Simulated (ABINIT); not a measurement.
# How the form of the self-energy moves the gap of MgO (P6_3mc)

Aim: compare treatments of exchange, screening and correlation for the gap of MgO (P6_3mc).

Calculated with ABINIT 10.8.3; PBEsol and many-body steps on it, plane waves.

### 1. Set-up

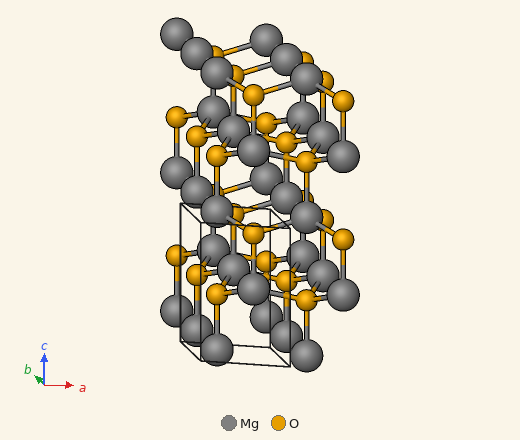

Start, viewed slightly off an axis; magnesium grey, oxygen orange. 2×3×2 cells are drawn. Some periodic images of atoms are drawn too.

Coordinates:

```cif
data_structure
_symmetry_space_group_name_H-M 'P 1'
_symmetry_Int_Tables_number 1
_cell_length_a 3.3078
_cell_length_b 3.3078
_cell_length_c 4.9829
_cell_angle_alpha 90.000
_cell_angle_beta 90.000
_cell_angle_gamma 120.000
_cell_volume 47.22
loop_
_atom_site_label
_atom_site_type_symbol
_atom_site_fract_x
_atom_site_fract_y
_atom_site_fract_z
_atom_site_occupancy
Mg1 Mg 0.33333 0.66667 0.00216 1
Mg2 Mg 0.66667 0.33333 0.50216 1
O3 O 0.33333 0.66667 0.40244 1
O4 O 0.66667 0.33333 0.90244 1
```

The cell and positions are those that the Materials Project relaxed with its own functionals (PBE, PBE+U or r2SCAN), kept fixed. This is not the form that MgO usually takes at ambient conditions.

### 2. Empty states on the mesh, 3×3×2 mesh, 89 bands

This step: ABINIT 10.8.3; DFT, PBEsol, plane waves, norm-conserving pseudopotentials.

The sums over transitions need many empty states on a uniform mesh; this step solves for them.

The input, run.abi:

```
acell 3*1.0 Angstrom
rprim 
  3.307786986490 0.000000000027 0.000000000000
  -1.653893493269 2.864627560595 0.000000000000
  0.000000000000 0.000000000000 4.982881670000
ntypat 2
znucl 12 8
natom 4
typat 1 1 2 2
xred 
  0.333333333333 0.666666666667 0.002159740000
  0.666666666667 0.333333333333 0.502159740000
  0.333333333333 0.666666666667 0.402440260000
  0.666666666667 0.333333333333 0.902440260000
pp_dirpath "pseudos"
pseudos "Mg.upf, O.upf"
ecut 38
ngkpt 3 3 2
nshiftk 1
shiftk 0 0 0
kptopt 1
chksymbreak 0
iscf -2
irdden 1
istwfk *1
nband 89
nbdbuf 8
tolwfr 1e-09
nstep 60
prtvol 0
indata_prefix "in"
outdata_prefix "out"
tmpdata_prefix "tmp"
```

Started as:

```bash
OMP_NUM_THREADS=1 mpirun -n 4 abinit run.abi > log
```

Numbers of over 12 decimals in the logs are rounded to 6 here.

Output:

```text
.Version 10.8.3 of ABINIT. v10.8.2 released Aug 2026.

 Symmetries : space group P6_3 m c (#186); Bravais hP (primitive hexag.)
[... echo of the input left out ...]
== DATASET  1 ==================================================================
-   mpi_nproc: 4, omp_nthreads: 1 (-1 if OMP is not activated)

--- !DatasetInfo
iteration_state: {dtset: 1, }
dimensions: {natom: 4, nkpt: 6, mband: 89, nsppol: 1, nspinor: 1, nspden: 1, mpw: 3588, }
cutoff_energies: {ecut:  38.0, pawecutdg:  -1.0, }
[...]
2.38301    2.38301    2.40675    2.44608    2.44608    2.45414    2.46406    2.46406
   2.47587    2.47587    2.52132    2.52132    2.57091    2.59533    2.61218    2.61227
   2.65232
 prteigrs : prtvol=0 or 1, do not print more k-points.

== END DATASET(S) ==============================================================
================================================================================

 -outvars: echo values of variables after computation  --------
            nband          89
             nkpt           6
          spgroup         186
 [... the other variables as echoed above ...]

 Calculation completed.
```

Run time: 12 s. Hardware: 4 MPI ranks of Arm Neoverse V2, shared host; peak memory 0.29 GiB.

Numbers from this step:

- gap: 3.365 eV
- k of the valence top: 0, 0, 0
- k of the conduction bottom: 0, 0, 0
- least direct gap: 3.365 eV
- k points computed: 6
- lowest point of the top converged band, above the valence top: 64.8774 eV

On this mesh the gap is 3.365 eV.

The density comes from a self-consistent run that is not shown.

### 3. Screening, 3×3×2 mesh, 81 bands, screening to 152.4 eV

The RPA dielectric matrix is built and inverted for each q.

This step: RPA screening on PBEsol, plane waves, norm-conserving pseudopotentials.

run.abi: that of step 2 with these lines changed.

```diff
@@ -22,10 +22,11 @@
 chksymbreak 0
-iscf -2
-irdden 1
 istwfk *1
-nband 89
-nbdbuf 8
-tolwfr 1e-09
-nstep 60
-prtvol 0
+occopt 1
+irdwfk 1
+optdriver 3
+nband 81
+ecuteps 5.6
+inclvkb 2
+awtr 1
+symchi 1
 indata_prefix "in"
```

Output:

```text
.Version 10.8.3 of ABINIT. v10.8.2 released Aug 2026.

 Symmetries : space group P6_3 m c (#186); Bravais hP (primitive hexag.)
[... echo of the input left out ...]
== DATASET  1 ==================================================================
-   mpi_nproc: 4, omp_nthreads: 1 (-1 if OMP is not activated)

--- !DatasetInfo
iteration_state: {dtset: 1, }
dimensions: {natom: 4, nkpt: 6, mband: 81, nsppol: 1, nspinor: 1, nspden: 1, mpw: 3588, }
cutoff_energies: {ecut:  38.0, pawecutdg:  -1.0, }
electrons: {nelect:   3.20000000E+01, charge:   0.00000000E+00, occopt:   1.00000000E+00, tsmear:   1.00000000E-02, }

 SCREENING: Calculation of the susceptibility and dielectric matrices

 Based on a program developped by R.W. Godby, V. Olevano, G. Onida, and L. Reining.
 Incorporated in ABINIT by V. Olevano, G.-M. Rignanese, and M. Torrent.
.Using double precision arithmetic ; gwpc =  8

[... cell and pseudopotentials left out ...]
--------------------------------------------------------------------------------

 ==== K-mesh for the wavefunctions ====
 Number of points in the irreducible wedge :     6
[... list of points left out ...]
 Together with 12 symmetry operations and time-reversal symmetry
 yields    18 points in the full Brillouin Zone.

 ==== Q-mesh for the screening function ====
 Number of points in the irreducible wedge :     6
[... list of points left out ...]
 Together with 12 symmetry operations and time-reversal symmetry
 yields    18 points in the full Brillouin Zone.

 setmesh: FFT mesh size selected  =    24x   24x   40
          total number of points  =        23040

 vcoul_init : cutoff-mode = AUXILIARY_FUNCTION
 q-points for optical limit:   1
     1)      0.000010    0.000020    0.000030

- screening: taking advantage of time-reversal symmetry
- Maximum band index for partially occupied states nbvw = 16
- Remaining bands to be divided among processors   nbcw = 65
- Number of bands treated by each node ~16

 Number of electrons calculated from density =   32.0000; Expected =   32.0000
 average of density, n =  0.100431
 r_s =    1.3346
 omega_plasma =   30.5696 [eV]

 calculating chi0 at frequencies [eV] :
  1    0.000000E+00    0.000000E+00
  2    0.000000E+00    3.056956E+01

--------------------------------------------------------------------------------
  q-point number  1        q = ( 0.000000, 0.000000, 0.000000) [r.l.u.]
--------------------------------------------------------------------------------
[... chi0 elements left out ...]
 For q-point:  0.000010 0.000020 0.000030
  dielectric constant =   3.1508
  dielectric constant without local fields =   3.3959

  Average fulfillment of the sum rule on Im[epsilon] for q-point    1 :     45.98  [%]
[... wings left out ...]
  q-point number  2        q = ( 0.333333, 0.000000, 0.000000) [r.l.u.]
--------------------------------------------------------------------------------
[... chi0 elements left out ...]
  Average fulfillment of the sum rule on Im[epsilon] for q-point    2 :     51.57  [%]

 [... 4 further q-points ...]
```

Elapsed: 8.8 s, on 4 MPI ranks; peak memory 0.59 GiB; 35 s of CPU time.

This step gave:

```
ε∞ with local fields, on this mesh, along the program's q direction : 3.151
the same without local fields                                       : 3.396
plasma frequency                                                    : 30.57 eV
plane waves in the screening matrix                                 : 197
```

Local fields lower ε∞ by 7 %. On a Γ-centred mesh this coarse the value itself is usually too large, while a short band sum pulls it down.

### 4. G0W0, Godby-Needs plasmon pole

The self-energy is evaluated for the states that the input lists, and the levels follow from it, in one-shot runs by the linearised quasiparticle equation.

This step: G0W0 on PBEsol, plane waves, norm-conserving pseudopotentials.

run.abi: that of step 3 with these lines changed.

```diff
@@ -25,8 +25,15 @@
 irdwfk 1
-optdriver 3
+optdriver 4
 nband 81
+gwcalctyp 0
+ecutsigx 38
+symsigma 1
+nkptgw 1
+kptgw 
+  0.0000000000 0.0000000000 0.0000000000
+bdgw 
+  14 18
 ecuteps 5.6
-inclvkb 2
-awtr 1
-symchi 1
+irdscr 1
+ppmodel 1
 indata_prefix "in"
```

Output:

```text
.Version 10.8.3 of ABINIT. v10.8.2 released Aug 2026.

 Symmetries : space group P6_3 m c (#186); Bravais hP (primitive hexag.)
[... echo of the input left out ...]
== DATASET  1 ==================================================================
-   mpi_nproc: 4, omp_nthreads: 1 (-1 if OMP is not activated)

--- !DatasetInfo
iteration_state: {dtset: 1, }
dimensions: {natom: 4, nkpt: 6, mband: 81, nsppol: 1, nspinor: 1, nspden: 1, mpw: 3588, }
cutoff_energies: {ecut:  38.0, pawecutdg:  -1.0, }
electrons: {nelect:   3.20000000E+01, charge:   0.00000000E+00, occopt:   1.00000000E+00, tsmear:   1.00000000E-02, }

 SIGMA: Calculation of the GW corrections

 Based on a program developped by R.W. Godby, V. Olevano, G. Onida, and L. Reining.
 Incorporated in ABINIT by V. Olevano, G.-M. Rignanese, and M. Torrent.
.Using double precision arithmetic ; gwpc =  8

[... cell and pseudopotentials left out ...]
--------------------------------------------------------------------------------

 ==== K-mesh for the wavefunctions ====
 Number of points in the irreducible wedge :     6
[... list of points left out ...]
 Together with 12 symmetry operations and time-reversal symmetry
 yields    18 points in the full Brillouin Zone.

 ==== Q-mesh for screening function ====
 Number of points in the irreducible wedge :     6
[... list of points left out ...]
 Together with 12 symmetry operations and time-reversal symmetry
 yields    18 points in the full Brillouin Zone.

 vcoul_init : cutoff-mode = AUXILIARY_FUNCTION
 q-points for optical limit:   1
     1)      0.000010    0.000020    0.000030
 setmesh: FFT mesh size selected  =    32x   32x   54
          total number of points  =        55296

 Number of electrons calculated from density =   32.0000; Expected =   32.0000
 average of density, n =  0.100431
 r_s =    1.3346
 omega_plasma =   30.5696 [eV]

 === KS Band Gaps ===
  >>>> For spin  1
   Minimum direct gap =   3.3649 [eV], located at k-point      :   0.0000  0.0000  0.0000
   Fundamental gap    =   3.3649 [eV], Top of valence bands at :   0.0000  0.0000  0.0000
                                       Bottom of conduction at :   0.0000  0.0000  0.0000
 SIGMA fundamental parameters:
 PLASMON POLE MODEL  1
 number of plane-waves for SigmaX                 3549
 number of plane-waves for SigmaC and W            197
 number of plane-waves for wavefunctions          3549
 number of bands                                    81
 number of independent spin polarizations            1
 number of spinorial components                      1
 number of k-points in IBZ                           6
 number of q-points in IBZ                           6
 number of symmetry operations                      12
 number of k-points in BZ                           18
 number of q-points in BZ                           18
 number of frequencies for dSigma/dE                 9
 frequency step for dSigma/dE [eV]                0.25
 number of omega for Sigma on real axis              0
 max omega for Sigma on real axis  [eV]           0.00
 zcut for avoiding poles [eV]                     0.10

 EPSILON^-1 parameters (SCR file):
 dimension of the eps^-1 matrix on file            197
 dimension of the eps^-1 matrix used               197
 number of plane-waves for wavefunctions          3549
 number of bands                                    81
 number of q-points in IBZ                           6
 number of frequencies                               2
 number of real frequencies                          1
 number of imag frequencies                          1

 matrix elements of self-energy operator (all in [eV])

 Perturbative Calculation

--- !SelfEnergy_ee
iteration_state: {dtset: 1, }
kpoint     : [   0.000,    0.000,    0.000, ]
spin       : 1
KS_gap     :    3.365
QP_gap     :    5.343
Delta_QP_KS:    1.978
data: !SigmaeeData |
     Band     E0 <VxcDFT>   SigX SigC(E0)      Z dSigC/dE  Sig(E)    E-E0       E
       14   1.814 -19.089 -24.713   4.357   0.789  -0.268 -20.089  -0.999   0.815
       15   1.814 -19.089 -24.713   4.357   0.789  -0.268 -20.089  -0.999   0.815
       16   2.259 -19.448 -24.889   4.290   0.791  -0.265 -20.358  -0.910   1.349
       17   5.624 -10.879  -6.575  -3.051   0.853  -0.173  -9.811   1.068   6.692
       18  10.677 -10.754  -5.463  -3.637   0.855  -0.170  -9.340   1.414  12.091

== END DATASET(S) ==============================================================
================================================================================

 -outvars: echo values of variables after computation  --------
           etotal      0.0000000000E+00
            nband          81
             nkpt           6
          spgroup         186
 [... the other variables as echoed above ...]

 Calculation completed.
```

Run time: 3 s. Hardware: 4 MPI ranks; peak memory 0.14 GiB.

This step gave:

| Item | Value |
| --- | --- |
| G0W0 gap on the points computed | 5.343 eV |
| starting gap on the mesh | 3.365 eV |
| k of the valence top | 0, 0, 0 |
| k of the conduction bottom | 0, 0, 0 |
| Z at the valence top | 0.791 |
| Z at the conduction bottom | 0.853 |
| least direct G0W0 gap on the computed points | 5.343 eV |

The gap on the mesh goes from 3.36 eV to 5.34 eV, a correction of +1.98 eV.

### 5. G0W0, Hybertsen-Louie plasmon pole

run.abi: that of step 4 with these lines changed.

```diff
@@ -37,3 +37,3 @@
 irdscr 1
-ppmodel 1
+ppmodel 2
 indata_prefix "in"
```

Output:

```text
.Version 10.8.3 of ABINIT. v10.8.2 released Aug 2026.

 Symmetries : space group P6_3 m c (#186); Bravais hP (primitive hexag.)
[... echo of the input left out ...]
== DATASET  1 ==================================================================
-   mpi_nproc: 4, omp_nthreads: 1 (-1 if OMP is not activated)

--- !DatasetInfo
iteration_state: {dtset: 1, }
dimensions: {natom: 4, nkpt: 6, mband: 81, nsppol: 1, nspinor: 1, nspden: 1, mpw: 3588, }
cutoff_energies: {ecut:  38.0, pawecutdg:  -1.0, }
electrons: {nelect:   3.20000000E+01, charge:   0.00000000E+00, occopt:   1.00000000E+00, tsmear:   1.00000000E-02, }

 SIGMA: Calculation of the GW corrections

 Based on a program developped by R.W. Godby, V. Olevano, G. Onida, and L. Reining.
 Incorporated in ABINIT by V. Olevano, G.-M. Rignanese, and M. Torrent.
.Using double precision arithmetic ; gwpc =  8

[... cell and pseudopotentials left out ...]
--------------------------------------------------------------------------------

 ==== K-mesh for the wavefunctions ====
 Number of points in the irreducible wedge :     6
[... list of points left out ...]
 Together with 12 symmetry operations and time-reversal symmetry
 yields    18 points in the full Brillouin Zone.

 ==== Q-mesh for screening function ====
 Number of points in the irreducible wedge :     6
[... list of points left out ...]
 Together with 12 symmetry operations and time-reversal symmetry
 yields    18 points in the full Brillouin Zone.

 vcoul_init : cutoff-mode = AUXILIARY_FUNCTION
 q-points for optical limit:   1
     1)      0.000010    0.000020    0.000030
 setmesh: FFT mesh size selected  =    32x   32x   54
          total number of points  =        55296

 Number of electrons calculated from density =   32.0000; Expected =   32.0000
[...]
number of q-points in IBZ                           6
 number of symmetry operations                      12
 number of k-points in BZ                           18
 number of q-points in BZ                           18
 number of frequencies for dSigma/dE                 9
 frequency step for dSigma/dE [eV]                0.25
 number of omega for Sigma on real axis              0
 max omega for Sigma on real axis  [eV]           0.00
 zcut for avoiding poles [eV]                     0.10

 EPSILON^-1 parameters (SCR file):
 dimension of the eps^-1 matrix on file            197
 dimension of the eps^-1 matrix used               197
 number of plane-waves for wavefunctions          3549
 number of bands                                    81
 number of q-points in IBZ                           6
 number of frequencies                               2
 number of real frequencies                          1
 number of imag frequencies                          1

 matrix elements of self-energy operator (all in [eV])

 Perturbative Calculation

--- !SelfEnergy_ee
iteration_state: {dtset: 1, }
kpoint     : [   0.000,    0.000,    0.000, ]
spin       : 1
KS_gap     :    3.365
QP_gap     :    5.721
Delta_QP_KS:    2.357
data: !SigmaeeData |
     Band     E0 <VxcDFT>   SigX SigC(E0)      Z dSigC/dE  Sig(E)    E-E0       E
       14   1.814 -19.089 -24.713   3.575   0.888  -0.126 -20.909  -1.820  -0.006
       15   1.814 -19.089 -24.713   3.575   0.888  -0.126 -20.909  -1.820  -0.006
       16   2.259 -19.448 -24.889   3.563   0.889  -0.125 -21.117  -1.669   0.590
       17   5.624 -10.879  -6.575  -3.544   0.905  -0.106 -10.191   0.688   6.311
       18  10.677 -10.754  -5.463  -4.239   0.902  -0.108  -9.805   0.949  11.627

== END DATASET(S) ==============================================================
================================================================================

 -outvars: echo values of variables after computation  --------
           etotal      0.0000000000E+00
            nband          81
             nkpt           6
          spgroup         186
 [... the other variables as echoed above ...]

 Calculation completed.
```

Run time: 2.9 s. Hardware: 4 MPI ranks; peak memory 0.14 GiB.

This step gave:

* G0W0 gap on the points computed: 5.721 eV
* starting gap on the mesh: 3.365 eV
* k of the valence top: 0, 0, 0
* k of the conduction bottom: 0, 0, 0
* Z at the valence top: 0.889
* Z at the conduction bottom: 0.905
* least direct G0W0 gap on the computed points: 5.721 eV

Against G0W0 in ABINIT (3×3×2 mesh, 81 bands, screening to 152.4 eV, Godby-Needs plasmon pole), the gap moves by +0.378 eV.

### 6. G0W0, von der Linden-Horsch plasmon pole

run.abi: that of step 5 with these lines changed.

```diff
@@ -37,3 +37,3 @@
 irdscr 1
-ppmodel 2
+ppmodel 3
 indata_prefix "in"
```

Output:

```text
.Version 10.8.3 of ABINIT. v10.8.2 released Aug 2026.

 Symmetries : space group P6_3 m c (#186); Bravais hP (primitive hexag.)
[... echo of the input left out ...]
== DATASET  1 ==================================================================
-   mpi_nproc: 4, omp_nthreads: 1 (-1 if OMP is not activated)

--- !DatasetInfo
iteration_state: {dtset: 1, }
dimensions: {natom: 4, nkpt: 6, mband: 81, nsppol: 1, nspinor: 1, nspden: 1, mpw: 3588, }
cutoff_energies: {ecut:  38.0, pawecutdg:  -1.0, }
[...]
16   2.259 -19.448 -24.889   4.066   0.869  -0.151 -20.643  -1.195   1.064
       17   5.624 -10.879  -6.575  -3.358   0.908  -0.102 -10.020   0.858   6.482
       18  10.677 -10.754  -5.463  -3.894   0.911  -0.098  -9.482   1.272  11.949

== END DATASET(S) ==============================================================
================================================================================

 -outvars: echo values of variables after computation  --------
           etotal      0.0000000000E+00
            nband          81
             nkpt           6
          spgroup         186
 [... the other variables as echoed above ...]

 Calculation completed.
```

The job ended after 2.5 s (4 MPI ranks; peak memory 0.14 GiB; 9.7 s of CPU time).

Numbers from this step:

- G0W0 gap on the points computed: 5.418 eV
- starting gap on the mesh: 3.365 eV
- k of the valence top: 0, 0, 0
- k of the conduction bottom: 0, 0, 0
- least direct G0W0 gap on the computed points: 5.418 eV

Against G0W0 in ABINIT (3×3×2 mesh, 81 bands, screening to 152.4 eV, Godby-Needs plasmon pole), the gap moves by +0.075 eV.

[end of part 1 of 3]

[Paths, hosts, dates, memory and timing lines, banners, echoed tables and standing remarks are left out of the program output.]

[Logs are printed without paths, hosts, clocks, repeated set-up lines and the standing remarks that a program may print on its own settings, such as how far it seeks lower states.]

[Runs of the session that timed out or met a known fault of the program may be left out.]

[Hosts, paths, dates, database ids (printed as entryN), source tags and the programs' standing remarks are cut or masked in the printed files.]

[G0W0 gaps are taken among the corrected bands and points alone; a level outside them can change the order at an edge.]

[Where the unnamed code stands beside ABINIT at settings called matched, ABINIT's density can come from a denser mesh and the files from another edition; pairs whose starting gaps differed by over 0.03 eV were left out, so agreement reads better than it is.]
